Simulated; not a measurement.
## How many bands does the GW gap of SnS2 (I-42d) need?

Wanted: a G0W0 gap for SnS2 (I-42d) that is converged in bands and cutoff, or an estimate of the limit.

Program: an electronic-structure code. Level of theory: G0W0 on LDA, plane waves, PAW; PAW set soft_1. Results are calculated unless marked as measured.

### Step 1. Set-up

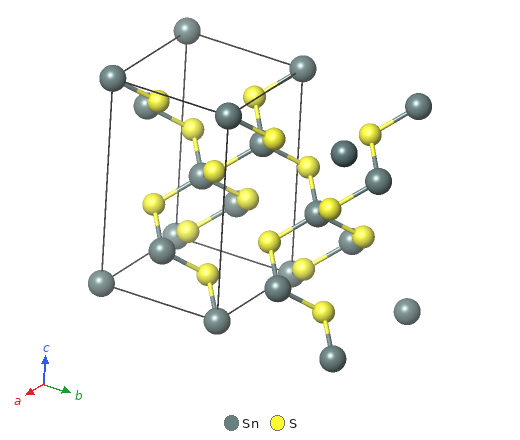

Start, viewed from a free direction; tin teal, sulfur yellow. 1×2×1 cells are drawn. This picture shows the conventional cell, with its axes. Bonds to atoms that aren't drawn are left out. Some periodic images of atoms are drawn too.

The cell and positions are those that the Materials Project relaxed with its own functionals (PBE, PBE+U or r2SCAN), kept fixed. This is not the form that SnS2 usually takes at ambient conditions.

### Step 2. 168 empty bands, screening to 57 eV

G0W0 replaces the xc potential by the self-energy, built once from these orbitals. Only a window of levels is corrected, while the sums run over the empty bands that the input names. This step takes PAW set soft_1 files.

input.yaml reads:

```yaml
crystal:
  lattice:
    - [-2.9632485248, 2.9632485248, 4.9111193577]
    - [2.9632485248, -2.9632485248, 4.9111193577]
    - [2.9632485248, 2.9632485248, -4.9111193577]
  atoms:
    - { symbol: Sn, position: [0.75, 0.25, 0.5] }
    - { symbol: Sn, position: [0.0, 0.0, 0.0] }
    - { symbol: S, position: [0.875, 0.880262, 0.505262] }
    - { symbol: S, position: [0.119738, 0.625, 0.994738] }
    - { symbol: S, position: [0.375, 0.369738, 0.494738] }
    - { symbol: S, position: [0.630262, 0.125, 0.005262] }
kpoints:
  mp_grid: { grid: [4, 4, 4] }
hamiltonian:
  xc: lda
  pseudopotentials: { kind: paw, paw: { folder: soft_1 }, xc_functional: pbe }
scf:
  occupations: { method: fixed }
gw:
  n_empty_bands: 168
  ecut_chi: 57
  qp_bands: [v2, c2]
  qp_kpoints: band_edges
  screening: { model: contour_deformation }
```

The run is started by

```sh
$ dft run input.yaml --threads 2 --pin off --max-ram 73728MiB --backend cuda --events-out ev --progress --plain --runs-dir out --devices 1 --max-vram 13GiB
```

Numbers of over 12 decimals in the logs are rounded to 6 here.

The program printed:

```text
GPUs: using 1 of 1 available (devices: 1).
Engine: dft, x86_64-unknown-linux-gnu
Pseudopotentials: kind: paw
Pseudopotential: Sn, paw, valence charge 14, recommended cutoff 420 eV (normal), soft_1/Sn.paw
Pseudopotential: S, paw, valence charge 6, recommended cutoff 420 eV (normal), soft_1/S.paw
Functional definition: SPW92
  exchange = slater_x
  correlation = pw_c
device memory: the entry about to start is reckoned to put 1.5 GiB on a device that reports 33.1 GiB free (of which the cap on the GPU budget leaves the run 13.0 GiB)
GPU FFT provider: cuFFT
GPU libraries: cuBLAS 13.8.2, cuFFT 12.4.0, cuSOLVER 12.3.4
Crystal: 6 atoms, lattice volume = 172.495 Å³
Basis set: ecut = 420 eV, 3365 PW (Γ)
Bands: 32, of which v1, the nominal top of the filled ones, is band 26 counted from 1 (25 counted from 0)
Symmetry: 8 space group operations
Space group: I-42d (ITA 122), of the structure as read, at distance tolerance 5.6e-5 Å
k-points: 13 of 64 (time reversal used)
Non-local potential: Sn, projectors of the file, l = 0: 2, l = 1: 2, l = 2: 2, l = 3: 1
Non-local potential: S, projectors of the file, l = 0: 2, l = 1: 2, l = 2: 1
PAW form: soft (Blöchl's): semilocal exchange-correlation on the pseudo side does not see the compensation charge
PAW frozen core: Sn, regenerated for the run's functional, and the local potential with it (the file was generated under x = pbe(κ = 0.804, μ = 0.219515), c = pbe(β = 0.066725))
PAW frozen core: S, regenerated for the run's functional, and the local potential with it (the file was generated under x = pbe(κ = 0.804, μ = 0.219515), c = pbe(β = 0.066725))
PAW one-centre angular grid: Sn, 590 points (default); XC on 64 Gauss nodes
PAW one-centre angular grid: S, 110 points (default); XC on 64 Gauss nodes
Initial density: superposition of atomic densities (chi_scale 0.1, normalization cell, long waves kept (reshape's long-wave potential 0.02 eV rms))
Initial wavefunctions: pseudopotential atomic-orbital guess
GPU buffer pool allocated for 91125 grid points (all kernels)
GPU transforms: local potential and band sums: pruned to the plane-wave sphere, on 45×45×45
Functional: x = slater, c = lda
SCF iter   1: F=—  HF=-15239.300609 eV  |F-HF|=—  |Δ(HF+E_count)|=         —  Δρ=2.85e-2  dr2=1.44e0  ethr=3.10e-3  ⟨swp⟩=5.0  Hψ=1775  notcnv=0  defer=23
preconditioner: auto → Resta (q_TF=auto, 2.234 Å⁻¹)  ε∞=4.2  [insulator: Δε(μ)=1.842 eV  Ē_g=8.959 eV  n_scr=34 (ndim 8)  ℏωp=16.0 eV  f_vac=0.012  ε∞_Penn≈4.2]
SCF iter   2: F=—  HF=-15238.912902 eV  |F-HF|=—  |Δ(HF+E_count)|=   3.88e-1  Δρ=1.51e-2  dr2=3.86e-1  ethr=2.77e-3  ⟨swp⟩=2.0  Hψ=542  notcnv=0  defer=44
SCF iter   3: F=—  HF=-15238.806538 eV  |F-HF|=—  |Δ(HF+E_count)|=   1.06e-1  Δρ=2.35e-3  dr2=1.28e-2  ethr=7.43e-4  ⟨swp⟩=2.5  Hψ=586  notcnv=0  defer=52
SCF iter   4: F=—  HF=-15238.805951 eV  |F-HF|=—  |Δ(HF+E_count)|=   5.87e-4  Δρ=7.40e-4  dr2=1.13e-3  ethr=2.46e-5  ⟨swp⟩=2.6  Hψ=639  notcnv=0  defer=52
SCF iter   5: F=—  HF=-15238.806305 eV  |F-HF|=—  |Δ(HF+E_count)|=   3.54e-4  Δρ=2.72e-4  dr2=1.16e-4  ethr=2.17e-6  ⟨swp⟩=2.0  Hψ=767  notcnv=0  defer=52
SCF iter   6: F=—  HF=-15238.806303 eV  |F-HF|=—  |Δ(HF+E_count)|=   1.95e-6  Δρ=7.71e-5  dr2=1.44e-5  ethr=2.23e-7  ⟨swp⟩=2.1  Hψ=694  notcnv=0  defer=52
SCF iter   7: F=—  HF=-15238.806307 eV  |F-HF|=—  |Δ(HF+E_count)|=   4.03e-6  Δρ=2.17e-5  dr2=1.14e-6  ethr=2.77e-8  ⟨swp⟩=2.0  Hψ=752  notcnv=0  defer=31
SCF iter   8: F=-15238.806307 eV  HF=-15238.806307 eV  |F-HF|=1.62e-8  |Δ(HF+E_count)|=   1.11e-7  Δρ=4.93e-6  dr2=4.93e-8  ethr=1.92e-10  ⟨swp⟩=11.2  Hψ=2199  notcnv=0
SCF 1 converged in 8 iterations: F = -15238.806307 eV  dr2 = 4.93e-8
  greatest PAW one-centre occupation: 0.993 electrons in one spin orbital (limit 2), on the Sn atom at site 0 (counted from 0), in its partial waves of l = 2
device memory: the entry about to start is reckoned to put 1.6 GiB (of the 1.7 GiB reckoned in all, the device holds 0.1 GiB already) on a device that reports 33.0 GiB free (of which the cap on the GPU budget leaves the run 12.9 GiB)
NSCF: frozen V_eff on 13 k-points, pencils in batches of 32, up to order 128
the band table was solved once the SCF had ended and its energy, with any forces and stress, was formed, with the checks that follow a solve (1904 applications of the Hamiltonian). They found nothing against the state; the energy, forces and stress were not computed again (output.eigenvalues in the input reference)
device memory: the entry about to start is reckoned to put 3.1 GiB on a device that reports 33.1 GiB free (of which the cap on the GPU budget leaves the run 13.0 GiB)
NSCF: frozen V_eff on 13 k-points
G₀W₀ screening: q 1/13
[... further progress lines ...]
device memory: the entry about to start is reckoned to put 0.8 GiB on a device that reports 32.9 GiB free (of which the cap on the GPU budget leaves the run 13.0 GiB)
NSCF: frozen V_eff on 1 k-points
device memory: the entry about to start is reckoned to put 0.8 GiB on a device that reports 32.9 GiB free (of which the cap on the GPU budget leaves the run 13.0 GiB)
NSCF: frozen V_eff on 1 k-points
SCF converged after 8 iterations
Free energy (F): -15238.806307 eV
Harris-Foulkes:  -15238.806307 eV  (|F-HF|=1.62e-8)
Internal energy: -15238.806307 eV  (E = F + TS)
E sigma→0 (E₀):  -15238.806307 eV
Fermi energy:    3.550109 eV
--- Per-component energies (eV) ---
  E_band       = -387.626624
  E_kinetic    = 756.813971
  E_local      = -3917.714705  (includes V_loc(G=0)·N_el)
  E_nonlocal   = 442.925953
  E_hartree    = 1757.703097
  E_xc         = -597.801161
  E_vxc        = -487.827932  (∫ρ·V_xc dr)
  E_paw        = -10761.956038  (= ΣΔE_a)
  E_vpaw       = -697.230592  (= ΣTr[D̂ρ^β])
  E_aug_tail   = 0.000562  (compensation charges beyond the density's cutoff)
  E_ewald      = -2920.240559
  E_core_change = 1.462573  (= ΣΔE_core)
  E_smearing   = -0.000000  (= −TS)
  E_closure    = 0.000000  (closes the sum)
  Σ components = -15238.806307   (vs F -15238.806307, Δ=0.00e0)
--- Band table (eV; the first three rows and the last of 13) ---
  k-point 0: bands = [... 22 lower, 2.1501, 3.2847, 3.2847, 3.5501, 5.2632, 6.4729, 6.7026, 8.6523, ... 2 higher]
  k-point 1: bands = [... 22 lower, 2.5171, 2.9135, 3.1152, 3.2363, 5.9912, 6.4665, 7.4413, 8.2277, ... 2 higher]
  k-point 2: bands = [... 22 lower, 2.9124, 2.9124, 3.3698, 3.3698, 5.9165, 5.9165, 7.9534, 7.9534, ... 2 higher]
  k-point 12: bands = [... 22 lower, 2.0807, 2.0807, 3.1747, 3.1747, 6.0712, 6.0712, 6.8146, 6.8146, ... 2 higher]
--- G₀W₀: contour deformation, 6 samples at zero and on the imaginary axis and 2 off it, 64 q-points, 168 empty bands' worth ---
  eigenvalues of the whole cell's RPA ε∞ on this k-mesh (on a slab, of 1 + 4πα/V) = 5.4495, 5.4495, 5.9601; static W/v taken at q = 0 is 0.178191
  gw.qp_kpoints: band_edges: 13 of 13 stored k-points solved, in 1 pass; an edge of the gap read off the rows below is read off those points alone
    ik  band        ε_KS         Σx   Σc(E_QP)       V_xc       Z   E_QP_lin       E_QP  E_QP is
     0    25      3.2847   -18.1070     2.4396   -15.4136  0.7335     3.0295     3.0309  root
     0    26      3.5501   -18.3337     2.4627   -15.6308  0.7359     3.3088     3.3100  root
     0    27      5.2632   -10.2522    -3.1347   -14.3330  0.7732     6.2237     6.2092  root
     0    28      6.4729    -9.7380    -3.6380   -14.4477  0.7616     7.5724     7.5445  root
     1    25      3.1152   -17.6658     2.6427   -14.7138  0.7274     2.8035     2.8059  root
     1    26      3.2363   -17.9157     2.6151   -14.9941  0.7290     2.9275     2.9298  root
     1    27      5.9912   -11.3704    -3.3588   -15.8047  0.7586     7.0915     7.0667  root
     1    28      6.4665   -10.2317    -3.6373   -14.9651  0.7610     7.5920     7.5625  root
     2    25      3.3698   -18.0534     2.7390   -14.9957  0.7284     3.0486     3.0511  root
     2    26      3.3698   -18.0534     2.7390   -14.9957  0.7284     3.0486     3.0511  root
     2    27      5.9165   -10.5517    -3.4026   -15.0280  0.7668     7.0137     6.9903  root
     2    28      5.9165   -10.5517    -3.4026   -15.0280  0.7668     7.0137     6.9903  root
     3    25      3.1833   -17.8925     2.5864   -15.0133  0.7298     2.8884     2.8905  root
     3    26      3.4101   -18.0888     2.5297   -15.2874  0.7326     3.1368     3.1385  root
     3    27      5.8782   -11.2513    -3.2896   -15.5867  0.7613     6.9461     6.9240  root
     3    28      6.5368   -10.3758    -3.6763   -15.1682  0.7584     7.6848     7.6529  root
     4    25      3.1329   -17.8224     2.7286   -14.7726  0.7261     2.8090     2.8116  root
     4    26      3.3538   -17.9397     2.7256   -14.8903  0.7279     3.0273     3.0299  root
     4    27      6.0390   -11.0608    -3.4335   -15.5933  0.7612     7.1643     7.1381  root
     4    28      6.2708   -10.7591    -3.5888   -15.4710  0.7618     7.4238     7.3940  root
     5    25      3.0815   -17.8408     2.8250   -14.6729  0.7232     2.7355     2.7387  root
     5    26      3.3258   -17.8103     2.7294   -14.7483  0.7270     2.9905     2.9933  root
     5    27      6.2389   -11.3999    -3.5863   -16.1296  0.7551     7.4149     7.3824  root
     5    28      6.4792   -10.7093    -3.7336   -15.5908  0.7596     7.6613     7.6271  root
[...]
11    25      3.2302   -17.8150     2.8008   -14.6748  0.7251     2.8878     2.8908  root
    11    26      3.2302   -17.8150     2.8008   -14.6748  0.7251     2.8878     2.8908  root
    11    27      6.1733   -10.9338    -3.5208   -15.5754  0.7623     7.3226     7.2940  root
    11    28      6.1733   -10.9338    -3.5208   -15.5754  0.7623     7.3226     7.2940  root
    12    25      3.1747   -17.8362     2.8960   -14.5807  0.7223     2.8118     2.8152  root
    12    26      3.1747   -17.8362     2.8960   -14.5807  0.7223     2.8118     2.8152  root
    12    27      6.0712   -10.4315    -3.5380   -15.0910  0.7673     7.2201     7.1926  root
    12    28      6.0712   -10.4315    -3.5380   -15.0910  0.7673     7.2201     7.1926  root
```

It took 20 s on 1 × NVIDIA H100 80GB HBM3 (shared by 6 runs) with 2 threads of AMD EPYC 7R13 (Zen 3), shared host; peak memory 1.3 GiB.

Reading the cycles: dr2 is the Hartree energy of the density residual (eV), the measure of convergence; HF is the Harris–Foulkes estimate of the energy, which meets the free energy F at convergence.

This step gave:

```
bands summed                                 : 194
RPA ε∞ on this mesh (eigenvalues)            : 5.449, 5.449, 5.960
plane waves in the screening matrix          : 155
q-points in the mesh                         : 64
G0W0 gap on the mesh                         : 2.899 eV
k of the valence top                         : 0, 0, 0
k of the conduction bottom                   : 0, 0, 0
starting gap on the mesh                     : 1.713 eV
Z at the valence top                         : 0.7359
Z at the conduction bottom                   : 0.7732
least direct G0W0 gap on the computed points : 2.899 eV
```

The gap on the mesh goes from 1.71 eV to 2.90 eV, a correction of +1.19 eV. Between the two edge states, bare exchange in place of the xc potential would open the gap by 6.78 eV, and correlation takes back 5.60 eV.

### Step 3. 476 empty bands, screening to 114 eV

Bands and screening cutoff are moved together, since each hides the error of the other.

input.yaml, as its differences from that of step 2:

```diff
@@ -20,4 +20,4 @@
 gw:
-  n_empty_bands: 168
-  ecut_chi: 57
+  n_empty_bands: 476
+  ecut_chi: 114
   qp_bands: [v2, c2]
```

The program printed:

```text
GPUs: using 1 of 1 available (devices: 1).
[...]
GPU FFT provider: cuFFT
GPU libraries: cuBLAS 13.8.2, cuFFT 12.4.0, cuSOLVER 12.3.4
Crystal: 6 atoms, lattice volume = 172.495 Å³
Basis set: ecut = 420 eV, 3365 PW (Γ)
Bands: 32, of which v1, the nominal top of the filled ones, is band 26 counted from 1 (25 counted from 0)
Symmetry: 8 space group operations
[...]
k-points: 13 of 64 (time reversal used)
[...]
GPU buffer pool allocated for 91125 grid points (all kernels)
[...]
SCF iter   1: F=—  HF=-15239.300609 eV  |F-HF|=—  |Δ(HF+E_count)|=         —  Δρ=2.85e-2  dr2=1.44e0  ethr=3.10e-3  ⟨swp⟩=5.0  Hψ=1775  notcnv=0  defer=23
[...]
SCF iter   8: F=-15238.806307 eV  HF=-15238.806307 eV  |F-HF|=1.62e-8  |Δ(HF+E_count)|=   1.11e-7  Δρ=4.93e-6  dr2=4.93e-8  ethr=1.92e-10  ⟨swp⟩=11.2  Hψ=2199  notcnv=0
SCF 1 converged in 8 iterations: F = -15238.806307 eV  dr2 = 4.93e-8
[...]
NSCF: frozen V_eff on 13 k-points, pencils in batches of 32, up to order 128
[...]
NSCF: frozen V_eff on 13 k-points
G₀W₀ screening: q 1/13
[... further progress lines ...]
[...]
SCF converged after 8 iterations
Free energy (F): -15238.806307 eV
[...]
Internal energy: -15238.806307 eV  (E = F + TS)
E sigma→0 (E₀):  -15238.806307 eV
Fermi energy:    3.550109 eV
[...]
--- Band table (eV; the first three rows and the last of 13) ---
  k-point 0: bands = [... 22 lower, 2.1501, 3.2847, 3.2847, 3.5501, 5.2632, 6.4729, 6.7026, 8.6523, ... 2 higher]
  k-point 1: bands = [... 22 lower, 2.5171, 2.9135, 3.1152, 3.2363, 5.9912, 6.4665, 7.4413, 8.2277, ... 2 higher]
  k-point 2: bands = [... 22 lower, 2.9124, 2.9124, 3.3698, 3.3698, 5.9165, 5.9165, 7.9534, 7.9534, ... 2 higher]
  k-point 12: bands = [... 22 lower, 2.0807, 2.0807, 3.1747, 3.1747, 6.0712, 6.0712, 6.8146, 6.8146, ... 2 higher]
[...]
bands read: the sum over 502 bands ends inside a degenerate multiplet in 1 slot, whose members it reads at an even weight; the widest, k=8: bands 502 to 503 (counted from 1) at 1/2 each
[...]
0    25      3.2847   -18.1070     2.0983   -15.4136  0.7278     2.6811     2.6896  root
     0    26      3.5501   -18.3337     2.1094   -15.6308  0.7301     2.9486     2.9566  root
     0    27      5.2632   -10.2522    -3.4407   -14.3330  0.7681     5.9092     5.9034  root
     0    28      6.4729    -9.7380    -3.9578   -14.4477  0.7575     7.2368     7.2246  root
     1    25      3.1152   -17.6658     2.3259   -14.7138  0.7224     2.4784     2.4893  root
     1    26      3.2363   -17.9157     2.2879   -14.9941  0.7237     2.5921     2.6027  root
     1    27      5.9912   -11.3704    -3.7171   -15.8047  0.7531     6.7180     6.7084  root
     1    28      6.4665   -10.2317    -3.9728   -14.9651  0.7567     7.2394     7.2270  root
[...]
12    25      3.1747   -17.8362     2.5781   -14.5807  0.7174     2.4842     2.4974  root
    12    26      3.1747   -17.8362     2.5781   -14.5807  0.7174     2.4842     2.4974  root
    12    27      6.0712   -10.4315    -3.8816   -15.0910  0.7630     6.8606     6.8490  root
    12    28      6.0712   -10.4315    -3.8816   -15.0910  0.7630     6.8606     6.8490  root
```

The job ended after 50 s (1 × NVIDIA H100 80GB HBM3 (shared by 6 runs) with 2 threads; peak memory 2 GiB).

This step gave:

```yaml
bands_summed: 502
rpa_eps_infinity_on_this_mesh_eigenvalues: 5.368, 5.368, 5.848
plane_waves_in_the_screening_matrix: 485
q_points_in_the_mesh: 64
g0w0_gap_on_the_mesh: 2.947 eV
k_of_the_valence_top: 0, 0, 0
k_of_the_conduction_bottom: 0, 0, 0
starting_gap_on_the_mesh: 1.713 eV
z_at_the_valence_top: 0.7301
z_at_the_conduction_bottom: 0.7681
least_direct_g0w0_gap_on_the_computed_points: 2.947 eV
```

Against the run with 4×4×4 mesh, 168 empty bands, screening to 57 eV, PAW set soft_1 files, the gap moves by +0.05 eV.

### Step 4. 1025 empty bands, screening to 190 eV

input.yaml, as its differences from that of step 3:

```diff
@@ -20,4 +20,4 @@
 gw:
-  n_empty_bands: 476
-  ecut_chi: 114
+  n_empty_bands: 1025
+  ecut_chi: 190.0
   qp_bands: [v2, c2]
```

The program printed:

```text
GPUs: using 1 of 1 available (devices: 1).
[...]
GPU FFT provider: cuFFT
GPU libraries: cuBLAS 13.8.2, cuFFT 12.4.0, cuSOLVER 12.3.4
Crystal: 6 atoms, lattice volume = 172.495 Å³
Basis set: ecut = 420 eV, 3365 PW (Γ)
Bands: 32, of which v1, the nominal top of the filled ones, is band 26 counted from 1 (25 counted from 0)
Symmetry: 8 space group operations
[...]
k-points: 13 of 64 (time reversal used)
[...]
1    28      6.4665   -10.2317    -4.1504   -14.9651  0.7556     7.0562     7.0493  root
[...]
12    25      3.1747   -17.8362     2.4190   -14.5807  0.7163     2.3174     2.3382  root
    12    26      3.1747   -17.8362     2.4190   -14.5807  0.7163     2.3174     2.3382  root
    12    27      6.0712   -10.4315    -4.0622   -15.0910  0.7619     6.6749     6.6685  root
    12    28      6.0712   -10.4315    -4.0622   -15.0910  0.7619     6.6749     6.6685  root
[key lines of the parts left out:]
SCF converged after 8 iterations
Free energy (F): -15238.806307 eV
Fermi energy:    3.550109 eV
```

The job ended after 3.4 min (1 × NVIDIA H100 80GB HBM3 (shared by 6 runs) with 2 threads; peak memory 4.2 GiB; 4.8 min of CPU time).

This step gave:

* bands summed: 1051
* RPA ε∞ on this mesh (eigenvalues): 5.362, 5.362, 5.838
* plane waves in the screening matrix: 1023
* G0W0 gap on the mesh: 2.954 eV
* k of the valence top: 0, 0, 0
* k of the conduction bottom: 0, 0, 0
* starting gap on the mesh: 1.713 eV
* least direct G0W0 gap on the computed points: 2.954 eV

Against the run with 4×4×4 mesh, 476 empty bands, screening to 114 eV, PAW set soft_1 files, the gap moves by +0.007 eV.

### Step 5. Changing the frequency model: 4×4×4 mesh, 476 empty bands, screening to 114 eV, plasmon pole, PAW set soft_1 files

A plasmon pole stands in for the full frequency dependence of the screening; this run shows what that costs in accuracy. Bands and cutoff differ from the step before, so it is read against an earlier run that matches them.

input.yaml, as its differences from that of step 4:

```diff
@@ -20,6 +20,6 @@
 gw:
-  n_empty_bands: 1025
-  ecut_chi: 190.0
+  n_empty_bands: 476
+  ecut_chi: 114
   qp_bands: [v2, c2]
   qp_kpoints: band_edges
-  screening: { model: contour_deformation }
+  screening: { model: godby_needs }
```

The program printed:

```text
GPUs: using 1 of 1 available (devices: 1).
[...]
GPU FFT provider: cuFFT
GPU libraries: cuBLAS 13.8.2, cuFFT 12.4.0, cuSOLVER 12.3.4
Crystal: 6 atoms, lattice volume = 172.495 Å³
Basis set: ecut = 420 eV, 3365 PW (Γ)
Bands: 32, of which v1, the nominal top of the filled ones, is band 26 counted from 1 (25 counted from 0)
Symmetry: 8 space group operations
[...]
k-points: 13 of 64 (time reversal used)
[...]
1    28      6.4665   -10.2317    -3.8680   -14.9651  0.7819     7.3372     7.3318  root
[...]
12    25      3.1747   -17.8362     2.5808   -14.5807  0.7544     2.4953     2.5000  root
    12    26      3.1747   -17.8362     2.5808   -14.5807  0.7544     2.4953     2.5000  root
    12    27      6.0712   -10.4315    -3.7778   -15.0910  0.7851     6.9579     6.9529  root
    12    28      6.0712   -10.4315    -3.7778   -15.0910  0.7851     6.9579     6.9529  root
[key lines of the parts left out:]
SCF converged after 8 iterations
Free energy (F): -15238.806307 eV
Fermi energy:    3.550109 eV
```

Wall time 60 s (1 × NVIDIA H100 80GB HBM3 (shared by 6 runs) with 2 threads); peak memory 2.9 GiB; 90 s of CPU time.

This step gave:

| Property | Result |
| --- | --- |
| bands summed | 502 |
| plasmon-pole fit frequency | 20.39 eV |
| RPA ε∞ on this mesh (eigenvalues) | 5.368, 5.368, 5.848 |
| plane waves in the screening matrix | 485 |
| G0W0 gap on the mesh | 2.994 eV |
| k of the valence top | 0, 0, 0 |
| k of the conduction bottom | 0, 0, 0 |
| starting gap on the mesh | 1.713 eV |
| least direct G0W0 gap on the computed points | 2.994 eV |

Against the run with 4×4×4 mesh, 476 empty bands, screening to 114 eV, PAW set soft_1 files, the gap moves by +0.05 eV.

(Continued in part 2 of 2.)

[Paths, hosts, dates, memory and timing lines, banners, echoed tables and standing remarks are left out of the program output.]

[Logs are printed without paths, hosts, clocks, repeated set-up lines and the standing remarks that a program may print on its own settings, such as how far it seeks lower states.]

[Runs of the session that timed out or met a known fault of the program may be left out.]

[Cells called generated may have been cut or substituted from an entry of the Crystallography Open Database or the Materials Project.]

[Hosts, paths, dates, database ids (printed as entryN), source tags and the programs' standing remarks are cut or masked in the printed files.]
